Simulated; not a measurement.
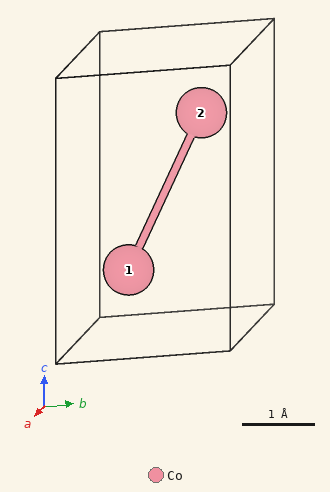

Figure 1. The structure as given in the input (ball-and-stick view of the cell of the calculation, seen slightly off an axis; atoms are numbered from 1 in the order of the input). Near neighbours in the crystal (not all of them lie inside the picture): Co has 12 Co at 2.47 to 2.60 Å.

**Co: single-point calculation**

- system: Co (2 atoms in the cell)
- method: DFT, PBE, dispersion d3bjatm, plane waves, PAW, no spin polarisation

The structure derives from a Materials Project entry. Figures and captions count atoms from 1; the log counts them from 0 in places.

**Input file**
```yaml
crystal:
  lattice:
    - [2.5361491194, 0.0, 0.0]
    - [-1.2680745597, 2.1963695652, 0.0]
    - [0.0, 0.0, 4.1429820789]
  atoms:
    - { symbol: Co, position: [0.6666666667, 0.3333333333, 0.259861] }
    - { symbol: Co, position: [0.3333333333, 0.6666666667, 0.740139] }
kpoints:
  mp_grid: { grid: [15, 15, 8] }
scf:
  occupations: { method: fermi_dirac, width: 0.08 }
  lower_state_search: "off"
hamiltonian:
  xc: pbe
  pseudopotentials: { kind: paw }
  dispersion: d3bjatm
output:
  forces: true
  stress: true
  eigenvalues: true
  write_density: true
  write_potential: true
  elf: true
  volumetric_format: npy
basis:
  xc_grid: 2
```

Machine: 1 thread of Arm Neoverse V2, 24 GiB of memory available, shared host.

Launch command:
```bash
dft run input.yaml --threads 1 --pin off --max-ram 3072MiB --backend cpu --events-out ev --progress --plain --runs-dir out
```

**Output**
```
Engine: dft, aarch64-unknown-linux-gnu
Pseudopotentials: kind: paw
Pseudopotential: Co, paw, valence charge 17, recommended cutoff 420 eV (normal), Co.paw
Functional definition: PBE
  parameter kappa = 0.804
  parameter beta = 0.06672455060314922
  exchange = pbe_x(kappa = kappa, mu = beta*pi^2/3)
  correlation = pbe_c(beta = beta)
Crystal: 2 atoms, lattice volume = 23.078 Å³
Basis set: ecut = 420 eV, 451 PW (Γ), exchange–correlation on 36×36×60 points (8 copies of the dense FFT grid, shifted against one another)
Bands: 21, of which v1, the nominal top of the filled ones, is band 17 counted from 1 (16 counted from 0)
Symmetry: 12 space group operations
Space group: P-3m1 (ITA 164), of the structure as read, at distance tolerance 2.8e-5 Å
k-points: 192 of 1800
Non-local potential: Co, projectors of the file, l = 0: 3, l = 1: 2, l = 2: 3, l = 3: 1
PAW form: soft (Blöchl's): semilocal exchange-correlation on the pseudo side does not see the compensation charge
PAW one-centre angular grid: Co, 590 points (default); XC on 64 Gauss nodes
Initial density: superposition of atomic densities (neutral atoms: chi_scale 0, normalization atom), corrected by the library's trained network
Initial wavefunctions: pseudopotential atomic-orbital guess
Functional: x = pbe(κ = 0.804, μ = 0.2195149727645171), c = pbe(β = 0.06672455060314922)
SCF iter   1: F=—  HF=-10252.439653 eV  |F-HF|=—  |Δ(HF+E_count)|=         —  Δρ=3.86e-3  dr2=8.34e-4  ethr=1.77e-3  ⟨swp⟩=4.4  Hψ=14838  notcnv=0
preconditioner: auto → none  [metal: Δε(μ)=0.009 eV  Ē_g=5.521 eV  σ=0.080 eV  W_gap=0.03  n_scr=8 (ndim 8)  ℏωp=32.8 eV  f_vac=0.000  D(μ)=6.36/eV (n_scr^D=134)  sad-step TF]
SCF iter   2: F=—  HF=-10252.440821 eV  |F-HF|=—  |Δ(HF+E_count)|=   1.17e-3  Δρ=2.18e-3  dr2=2.65e-4  ethr=2.45e-6  ⟨swp⟩=2.1  Hψ=8933  notcnv=0
SCF iter   3: F=—  HF=-10252.441104 eV  |F-HF|=—  |Δ(HF+E_count)|=   2.83e-4  Δρ=2.90e-4  dr2=5.15e-6  ethr=7.80e-7  ⟨swp⟩=2.1  Hψ=5456  notcnv=0
SCF iter   4: F=—  HF=-10252.441105 eV  |F-HF|=—  |Δ(HF+E_count)|=   4.66e-7  Δρ=1.29e-4  dr2=9.67e-7  ethr=1.51e-8  ⟨swp⟩=2.4  Hψ=6504  notcnv=0
iter 5 did not close the SCF: its close was put off for the readings that it lacked (scf_convergence_deferred on its scf_iter line)
SCF iter   5: F=-10252.441104 eV  HF=-10252.441104 eV  |F-HF|=1.68e-8  |Δ(HF+E_count)|=   1.28e-7  Δρ=2.00e-5  dr2=2.53e-8  ethr=2.84e-9  ⟨swp⟩=1.6  Hψ=5872  notcnv=0
SCF iter   6: F=-10252.441104 eV  HF=-10252.441104 eV  |F-HF|=1.06e-9  |Δ(HF+E_count)|=   2.20e-8  Δρ=5.68e-6  dr2=4.02e-9  ethr=7.43e-11  ⟨swp⟩=5.7  Hψ=25223  notcnv=0
SCF 1 converged in 6 iterations: F = -10252.441104 eV  dr2 = 4.02e-9
  greatest PAW one-centre occupation: 1.000 electrons in one spin orbital (limit 2), on the Co atom at site 1 (counted from 0), in its partial waves of l = 0
```

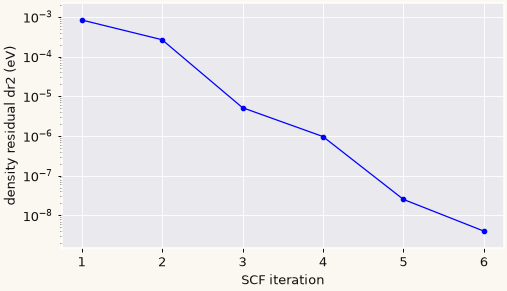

Figure 2. Convergence of the self-consistent field: density residual dr2 against the SCF iteration. The residual falls at every step.

```
SCF converged after 6 iterations
Free energy (F): -10252.441104 eV
Harris-Foulkes:  -10252.441104 eV  (|F-HF|=1.06e-9)
Internal energy: -10252.307958 eV  (E = F + TS)
E sigma→0 (E₀):  -10252.374531 eV
Entropy (-TS):   -0.133146 eV (-66.573 meV/atom)
Fermi energy:    17.221368 eV
--- Per-component energies (eV) ---
  E_band       = -531.281467
  E_kinetic    = 904.462424
  E_local      = -5851.969685  (includes V_loc(G=0)·N_el)
  E_nonlocal   = 906.707769
  E_hartree    = 2446.213055
  E_xc         = -316.726627
  E_vxc        = -408.630626  (∫ρ·V_xc dr)
  E_paw        = -3028.308434  (= ΣΔE_a)
  E_vpaw       = -974.281450  (= ΣTr[D̂ρ^β])
  E_aug_tail   = 0.000147  (compensation charges beyond the density's cutoff)
  E_ewald      = -5311.977475
  E_disp       = -0.709130  (pairwise vdW)
  E_smearing   = -0.133146  (= −TS)
  E_closure    = 0.000000  (closes the sum)
  Σ components = -10252.441104   (vs F -10252.441104, Δ=0.00e0)
--- Forces (eV/Å), atoms counted from 1 ---
  atom   1  Co    -0.00000000    -0.00000000    -0.42363171
  atom   2  Co     0.00000000     0.00000000     0.42363171
  max |Σ_I F_I| component: 5.55e-17 eV/Å
--- Stress (GPa, compression-positive) ---
      -24.227707       0.000000      -0.000000
        0.000000     -24.227707       0.000000
       -0.000000       0.000000     -26.798476
  P = ⅓ Tr σ = -25.0846 GPa (-250.846 kbar)
--- Band table (eV; the first three rows and the last of 192) ---
  k-point 0: bands = ["-77.7453", "-77.7000", "-41.1425", "-40.8972", "-40.8972", "-40.8682", "-40.8568", "-40.8568", "8.6715", "12.8672", "15.5186", "15.5942", "15.5942", "15.8675", "15.8675", "16.3131", "16.3131", "17.1002", "17.3301", "17.3301", "23.3976"]
  k-point 1: bands = ["-77.7438", "-77.7015", "-41.1328", "-40.8958", "-40.8958", "-40.8781", "-40.8581", "-40.8581", "8.8199", "12.7889", "15.4713", "15.5592", "15.5592", "15.8358", "15.8358", "16.3926", "16.3926", "16.6176", "17.3216", "17.3216", "24.2311"]
  k-point 2: bands = ["-77.7396", "-77.7058", "-41.1057", "-40.9059", "-40.8921", "-40.8921", "-40.8619", "-40.8619", "9.2562", "12.4674", "15.3168", "15.5069", "15.5069", "15.7459", "15.7459", "15.8158", "16.5826", "16.5826", "17.2840", "17.2840", "26.1865"]
  k-point 191: bands = ["-77.6907", "-77.6907", "-41.0793", "-41.0793", "-41.0322", "-41.0056", "-40.9157", "-40.9157", "14.1859", "14.2911", "14.2911", "14.5357", "15.1048", "15.1048", "16.1136", "16.4165", "17.3562", "17.3562", "22.9629", "22.9629", "24.4076"]
```

**File rho_z.tsv**
```
# z_ang	rho[e/angstrom^3]
# format = dft-planar-average/11
# lattice	2.536149119	0.000000000	0.000000000
# lattice	-1.268074560	2.196369565	0.000000000
# lattice	0.000000000	0.000000000	4.142982079
# sites	2
# site	27	1.268074560	0.732123188	1.076599466
# site	27	0.000000000	1.464246377	3.066382613
0.000000	2.514452e-1
0.138099	2.672600e-1
0.276199	3.306160e-1
0.414298	4.882553e-1
0.552398	8.310176e-1
0.690497	1.505971e0
0.828596	2.585899e0
0.966696	3.701976e0
1.104795	4.042117e0
1.242895	3.295194e0
1.380994	2.113009e0
1.519093	1.194692e0
1.657193	6.828882e-1
1.795292	4.398865e-1
1.933392	3.383390e-1
2.071491	3.127483e-1
2.209590	3.383390e-1
2.347690	4.398865e-1
2.485789	6.828882e-1
2.623889	1.194692e0
2.761988	2.113009e0
2.900087	3.295194e0
3.038187	4.042117e0
3.176286	3.701976e0
3.314386	2.585899e0
3.452485	1.505971e0
3.590584	8.310176e-1
3.728684	4.882553e-1
3.866783	3.306160e-1
4.004883	2.672600e-1
```

**File v_z.tsv**
```
# z_ang	v_es[eV]	v_tot[eV]
# format = dft-planar-average/11
# xc	pbe
# density_cutoff_ev	1680
# datasets	Co=:simpson_from_first_knot:soft
# lattice	2.536149119	0.000000000	0.000000000
# lattice	-1.268074560	2.196369565	0.000000000
# lattice	0.000000000	0.000000000	4.142982079
# sites	2
# site	27	1.268074560	0.732123188	1.076599466
# site	27	0.000000000	1.464246377	3.066382613
0.000000	1.769184e1	7.567745e0
0.138099	1.713210e1	6.899302e0
0.276199	1.518317e1	4.519291e0
0.414298	1.178744e1	3.096267e-1
0.552398	7.587058e0	-4.993767e0
0.690497	3.476622e0	-1.033654e1
0.828596	1.783786e-1	-1.475926e1
0.966696	-1.844422e0	-1.753746e1
1.104795	-2.324169e0	-1.820905e1
1.242895	-1.199779e0	-1.667462e1
1.380994	1.368631e0	-1.320859e1
1.519093	5.021926e0	-8.423151e0
1.657193	9.175882e0	-3.169223e0
1.795292	1.297990e1	1.503304e0
1.933392	1.554714e1	4.611763e0
2.071491	1.642507e1	5.677768e0
2.209590	1.554714e1	4.611763e0
2.347690	1.297990e1	1.503304e0
2.485789	9.175882e0	-3.169223e0
2.623889	5.021926e0	-8.423151e0
2.761988	1.368631e0	-1.320859e1
2.900087	-1.199779e0	-1.667462e1
3.038187	-2.324169e0	-1.820905e1
3.176286	-1.844422e0	-1.753746e1
3.314386	1.783786e-1	-1.475926e1
3.452485	3.476622e0	-1.033654e1
3.590584	7.587058e0	-4.993767e0
3.728684	1.178744e1	3.096267e-1
3.866783	1.518317e1	4.519291e0
4.004883	1.713210e1	6.899302e0
```

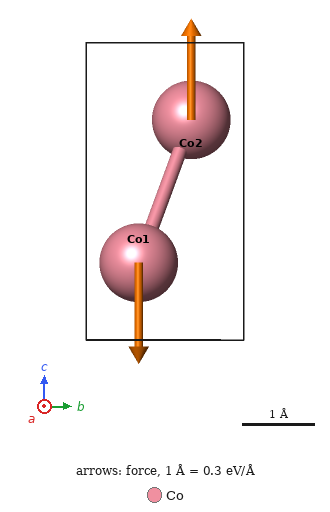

Figure 3. Forces on the atoms as orange arrows (ball-and-stick view of the cell of the calculation, along the a axis; atoms are numbered from 1 in the order of the input). The largest act on Co1, Co2 (0.42 eV/Å). The geometry is not a stationary point of this energy.

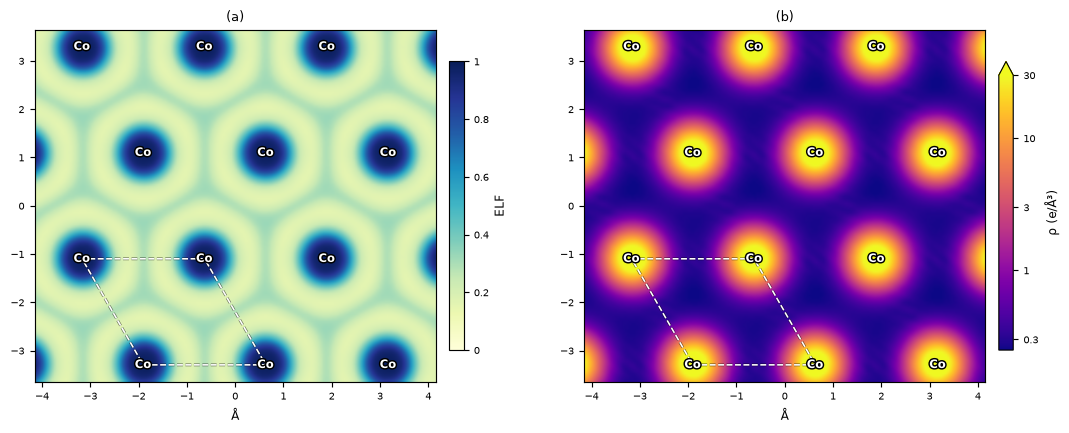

Figure 4. (a) electron localisation function; (b) valence charge density (pseudo) on the (001) plane of the conventional cell. The plane passes through Co nuclei. Co–Co (2.54 Å): the density is about 0.34 e/Å³ at the midpoint; the ELF is about 0.30 at the midpoint; no localised pair between them. Away from the nuclei the density in this plane falls to 0.25 e/Å³ at its lowest. The strong features right at Co lie inside the PAW spheres (semicore, d or f shells) and say nothing about bonding. The fields are those of the smooth PAW valence density.

**Key numbers**

```json
{"quantity": "outcome", "value": "converged"}
{"quantity": "space group (tolerance 0.01 Å)", "value": "P-3m1 (164)"}
{"quantity": "electrons treated", "value": "34"}
{"quantity": "free energy", "value": "−10252.4411 eV"}
{"quantity": "Fermi energy", "value": "17.221 eV"}
{"quantity": "pressure", "value": "−25.08 GPa"}
{"quantity": "largest force (length of the vector)", "value": "0.424 eV/Å"}
{"quantity": "wall time", "value": "5.6 s"}
{"quantity": "peak memory", "value": "0.35 GiB"}
```

Settings chosen away from the usual ones: basis.xc_grid = 2, hamiltonian.dispersion = "d3bjatm". The run has no spin polarisation, so a magnetic state may lie lower. The cell is under a tension of 25 GPa at this level, so it is not at its equilibrium volume.
